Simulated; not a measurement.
**WS2 (2H monolayer): the gap up the ladder of methods**

Which level of theory is worth its cost for the gap of WS2 (2H monolayer)?

Calculated with an electronic-structure code; density functionals, hybrids and G0W0, plane waves, PAW.

**What was measured.**

- Gap 2.72 eV: quasiparticle gap from STS in WS2 area away from isolated Mo atoms; STS; 87 K; monolayer on graphite (“Microscopic basis for the band engineering of Mo1−xWxS2-based heterojunction”, 2015, pmc:4595798).

- Gap 2.14 eV: transport (quasiparticle) gap of monolayer from electron and hole threshold voltage difference; ionic liquid gated FET transport; 240 K; monolayer (exfoliated monolayer on SiO2/Si covered by DEME-TFSI ionic liquid) (“Mono- and Bilayer WS2 Light-Emitting Transistors”, 2014, arxiv:1403.7551).

- Gap 2.73 eV: single-particle (quasiparticle) direct gap at K; two-photon photoluminescence excitation; monolayer (mechanically exfoliated monolayer) (“Exciton Binding Energy of Monolayer WS2”, 2014, arxiv:1403.5108).

- Gap 2.026 eV: optical gap, exciton PL peak directly after passivation; photoluminescence; 300 K; monolayer (exfoliated monolayer treated with 2-furanmethanethiol then Li-TFSI) on SiO2/Si (“Synchronized Photoluminescence and Electrical Mobility Enhancement in 2D WS2 through Sequence-Specific Chemical Passivation”, 2024, pmc:11673568).

- Gap 2.01 eV: optical gap, neutral exciton X0 emission from PL at monolayer edge; micro-photoluminescence, 543 nm excitation; 300 K; monolayer (mechanically exfoliated monolayer on 290 nm oxide on Si, in air) on SiO2/Si (“Spatial Non-Uniformity in Exfoliated WS2 Single layers”, 2016, arxiv:1603.07923).

This is a selection; 30 further reports are not listed.

Most raw output is cut from this account.

## 1. The structure

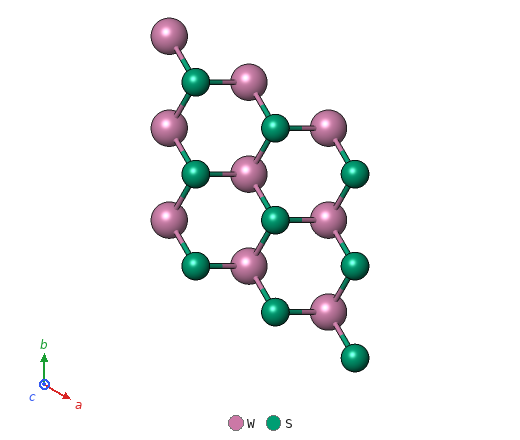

Start, viewed from above; tungsten pink, sulfur teal. 3×3×1 cells are drawn.

The cell holds 3 atoms: 1 W and 2 S. Cell: a = 3.159 Å, b = 3.159 Å, c = 29.500 Å, α = 90.0°, β = 90.0°, γ = 120.0°. Vacuum lies along c.

The structure was relaxed with PBE-D3(BJ). At the settings of the band run the largest force is still 0.10 eV/Å. The runs that relaxed it are not among those shown. Spin-orbit coupling is left out unless a step names it. The default PAW set here is soft_2. Its files were made with PBE. The Coulomb interaction is cut off across the vacuum.

## 2. PBE on the 9×9×1 mesh

The cheap functional maps the bands first; the places of the edges decide which points the dearer methods must see.

This step: DFT, PBE, plane waves, PAW.

The input, input.yaml:

```yaml
crystal:
  lattice:
    - [3.1593966215, 0.0, 0.0]
    - [-1.5796983107, 2.7361177348, 0.0]
    - [0.0, 0.0, 29.5]
  atoms:
    - { symbol: W, position: [0.3333333333, 0.6666666667, 0.5] }
    - { symbol: S, position: [0.6666666667, 0.3333333333, 0.5534272555] }
    - { symbol: S, position: [0.6666666667, 0.3333333333, 0.4465727445] }
  periodic: [true, true, false]
kpoints:
  mp_grid: { grid: [9, 9, 1] }
  band_path:
    path:
      - [0, 0, 0]
      - [0.5, 0, 0]
      - [0.3333333333333, 0.3333333333333, 0]
      - [0, 0, 0]
    npoints: 6
hamiltonian:
  xc: pbe
scf:
  occupations: { method: fermi_dirac, width: 0.02 }
  n_extra_bands: 5
output:
  eigenvalues: true
  forces: true
  stress: true
  write_density: true
  write_potential: true
  elf: true
  volumetric_format: npy
```

The run is started by

```sh
$ dft run input.yaml --threads 3 --pin off --max-ram 64512MiB --backend cuda --events-out ev --progress --plain --runs-dir out --devices 1 --max-vram 24GiB  # rebuilt from the run's record
```

Elapsed: 2.5 s, on 1 × NVIDIA H100 80GB HBM3 (shared by 3 runs) with 3 threads of AMD EPYC 7R13 (Zen 3), shared host; peak memory 1 GiB; 3.2 s of CPU time.

Numbers from this step:

* filled bands: 13
* gap: 1.920 eV
* valence top at: K
* conduction bottom at: K
* least direct gap: 1.920 eV
* cell height: 29.5 Å
* thickness between outer atoms: 3.152 Å
* ionisation potential (top face): 5.686 eV
* electron affinity (top face): 3.766 eV

The gap is direct, at (0.333, 0.333, 0.000).

## 3. PBE+SOC on the 9×9×1 mesh

The many-body steps leave out spin-orbit coupling, so its effect is taken from a two-component run, with twice the bands.

This step: DFT, PBE with spin-orbit coupling, plane waves, PAW.

input.yaml, the sections that differ from step 2:

```yaml
kpoints:
  mp_grid: { grid: [9, 9, 1] }
  band_path:
    path: [[0.0, 0.0, 0.0], [0.5, 0.0, 0.0], [0.3333333333, 0.3333333333, 0.0]]
    npoints: 1
scf:
  occupations: { method: fixed }
  n_extra_bands: 10
magnetization:
  noncollinear: true
  spin_orbit: true
output:
  eigenvalues: true
  forces: true
  stress: true
# crystal, hamiltonian: as in step 2
```

It took 3.2 s on 1 × NVIDIA H100 80GB HBM3 (shared by 3 runs) with 3 threads; peak memory 1.1 GiB; 4.5 s of CPU time.

Numbers from this step:

```
gap                             : 1.661 eV
valence top at                  : K
conduction bottom at            : K
least direct gap                : 1.661 eV
cell height                     : 29.5 Å
thickness between outer atoms   : 3.152 Å
ionisation potential (top face) : 5.467 eV
electron affinity (top face)    : 3.806 eV
```

The gap stands −0.26 eV against PBE.

## 4. HSE06 on the 9×9×1 mesh

The screened hybrid is the usual rung above semilocal functionals: a quarter of exact exchange, cut off beyond a few ångström.

This step: DFT, HSE06, plane waves, PAW.

input.yaml: that of step 3 with these lines changed.

```diff
@@ -16,12 +16,7 @@
 hamiltonian:
-  xc: pbe
+  xc: hse06
 scf:
   occupations: { method: fixed }
-  n_extra_bands: 10
-magnetization:
-  noncollinear: true
-  spin_orbit: true
+  n_extra_bands: 5
 output:
   eigenvalues: true
-  forces: true
-  stress: true
```

Run time: 10 s. Hardware: 1 × NVIDIA H100 80GB HBM3 (shared by 3 runs) with 3 threads; peak memory 1.6 GiB; 18 s of CPU time.

Numbers from this step:

* gap: 2.415 eV
* valence top at: K
* conduction bottom at: K
* least direct gap: 2.415 eV
* ionisation potential (top face): 6.091 eV
* electron affinity (top face): 3.676 eV

The gap stands +0.50 eV against PBE.

## 5. G0W0@PBE, 9×9×1 mesh, 414 empty bands, screening to 80 eV

G0W0 replaces the xc potential by the self-energy, built once from these orbitals. Only a window of levels is corrected, while the sums run over the empty bands that the input names.

This step: G0W0 on PBE, plane waves, PAW.

input.yaml: that of step 4 with these lines changed.

```diff
@@ -12,11 +12,12 @@
   mp_grid: { grid: [9, 9, 1] }
-  band_path:
-    path: [[0.0, 0.0, 0.0], [0.5, 0.0, 0.0], [0.3333333333, 0.3333333333, 0.0]]
-    npoints: 1
 hamiltonian:
-  xc: hse06
+  xc: pbe
 scf:
   occupations: { method: fixed }
-  n_extra_bands: 5
-output:
-  eigenvalues: true
+  convergence: { dr2_threshold: 1.0e-10 }
+gw:
+  n_empty_bands: 414
+  ecut_chi: 80.0
+  qp_bands: [v2, c2]
+  qp_kpoints: band_edges
+  screening: { model: contour_deformation }
```

Run time: 26 s. Hardware: 1 × NVIDIA H100 80GB HBM3 (shared by 3 runs) with 3 threads; peak memory 2 GiB.

This step gave:

```yaml
bands_summed: 427
plane_waves_in_the_screening_matrix: 391
g0w0_gap_on_the_mesh: 2.745 eV
k_of_the_valence_top: 0.3333, 0.3333, 0
k_of_the_conduction_bottom: 0.3333, 0.3333, 0
starting_gap_on_the_mesh: 1.920 eV
least_direct_g0w0_gap_on_the_computed_points: 2.745 eV
```

The gap on the mesh goes from 1.92 eV to 2.74 eV, a correction of +0.82 eV. Between the two edge states, bare exchange in place of the xc potential would open the gap by 4.74 eV, and correlation takes back 3.92 eV.

## 6. Gap and cost by level

Times are wall times on 1 × NVIDIA H100 80GB HBM3 (shared by 3 runs) with 3 threads of AMD EPYC 7R13 (Zen 3), shared host, good to a factor of about two. G0W0 rows are gaps on the mesh, lowered by the amount that the mesh misses the start's edges, a rough step that assumes the same correction there, and left as they are where G0W0 moved an edge. Each GW time includes its own self-consistent start, and the row with a band path holds that path's cost.

| level | mesh | empty bands, cutoff | gap (eV) | least direct gap (eV) | time |
| --- | --- | --- | --- | --- | --- |
| PBE | 9×9×1 | - | 1.92 | 1.92 | 2.5 s |
| PBE+SOC | 9×9×1 | - | 1.66 | 1.66 | 3.2 s |
| HSE06 | 9×9×1 | - | 2.42 | 2.42 | 10 s |
| G0W0@PBE | 9×9×1 | 414, 80 eV | 2.74 | - | 26 s |

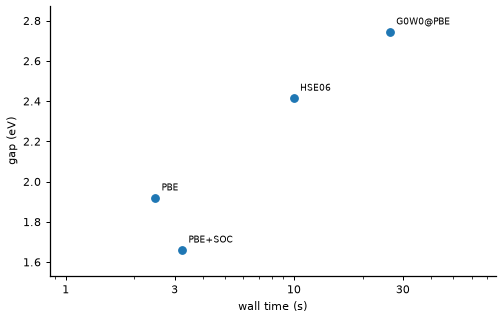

Gap against wall time for each level.

## 7. Outcome

| Item | Value |
| --- | --- |
| PBE | 1.92 eV |
| PBE+SOC | 1.66 eV |
| HSE06 | 2.42 eV |
| G0W0@PBE | 2.74 eV (427 bands) |
| how G0W0 is read | gap on the mesh, lowered by the amount that the mesh misses the start's edges, a rough step that assumes the same correction there |
| known limits | not at the basis limit; coarse mesh for a sheet; no spin-orbit coupling |

What this shows: No functional comes within 0.25 eV of G0W0@PBE. Of the functionals, HSE06 lies nearest G0W0@PBE (−0.33 eV), at 0.38 times its time. Spin-orbit coupling changes the PBE gap by −0.26 eV; only rows marked SOC hold it. Against experiment, by G0W0@PBE: the gap of 2.74 eV lies +0.02 eV from the measured 2.72 eV (electronic, 87 K, on graphite, 2015); the gap of 2.74 eV lies +0.60 eV from the measured 2.14 eV (transport, 240 K, 2014); the direct gap of 2.74 eV lies +0.01 eV from the measured 2.73 eV (electronic, 2014); the direct gap of 2.74 eV lies +0.72 eV from the measured 2.026 eV (exciton, 300 K, on SiO2/Si, 2024); the direct gap of 2.74 eV lies +0.73 eV from the measured 2.01 eV (exciton, 300 K, on SiO2/Si, 2016). An exciton line or allowed optical edge lies below the quasiparticle gap by the binding energy; a forbidden edge can push the onset above it. The computed sheet is free-standing; a substrate or cover screens it further and lowers both gap and binding, while the exciton line moves little. The calculation has static nuclei and no excitons; a measured gap holds zero-point and thermal motion, which mostly lowers it. With atoms this heavy the missing spin-orbit coupling can matter too. Bands and cutoff are finite, so the gap is not at the basis limit. The miss can reach some tenths of an eV and take either sign; the mesh is an error of its own. The mesh in the plane is coarse for a sheet; gap and any exciton binding can still move on denser ones.

[Paths, hosts, dates, memory and timing lines, banners, echoed tables and standing remarks are left out of the program output.]

[Logs are printed without paths, hosts, clocks, repeated set-up lines and the standing remarks that a program may print on its own settings, such as how far it seeks lower states.]

[Runs of the session that timed out or met a known fault of the program may be left out.]

[Cells called generated may have been cut or substituted from an entry of the Crystallography Open Database or the Materials Project.]

[Hosts, paths, dates, database ids (printed as entryN), source tags and the programs' standing remarks are cut or masked in the printed files.]
